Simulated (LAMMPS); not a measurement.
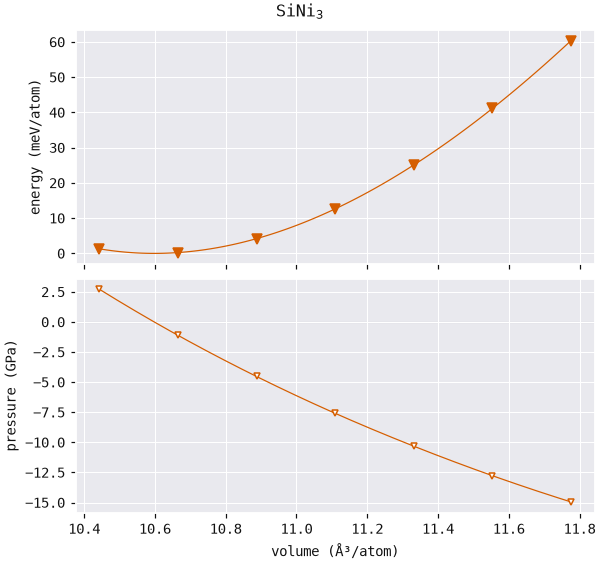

The picture above shows the energy and pressure against volume for SiNi₃, space group Pm-3m (No. 221).

Cell as given: a = 3.542 Å, b = 3.542 Å, c = 3.542 Å, α = 90.00°, β = 90.00°, γ = 90.00°; 4 atoms.

How it was computed, with LAMMPS 22 Jul 2025 update 4: interatomic potential or force field; energies at scaled volumes of the given cell, shape and fractions fixed unless a setting frees them, counted from the fit's minimum, third-order Birch-Murnaghan fit.

- method: MEAM
- potentials: library.meam

Q: What equilibrium volume and bulk modulus follow from the curve?

A: A third-order Birch–Murnaghan fit gives V0 = 10.60 Å³/atom, B0 = 178 GPa and B′ = 4.4.

Q: Read off the course of the pressure.

A: It falls from 2.72 GPa at volume 10.44 Å³/atom to −14.95 GPa at 11.78 Å³/atom, and changes sign near 10.60 Å³/atom.

Limits of the calculation: cross terms by mixing rule.

Run time: the LAMMPS run behind this took 0.13 s of wall time on one thread of Arm Neoverse N1. Command: `lmp -in in.lammps -log none -nocite`. The host was shared with other jobs, which can slow a run.
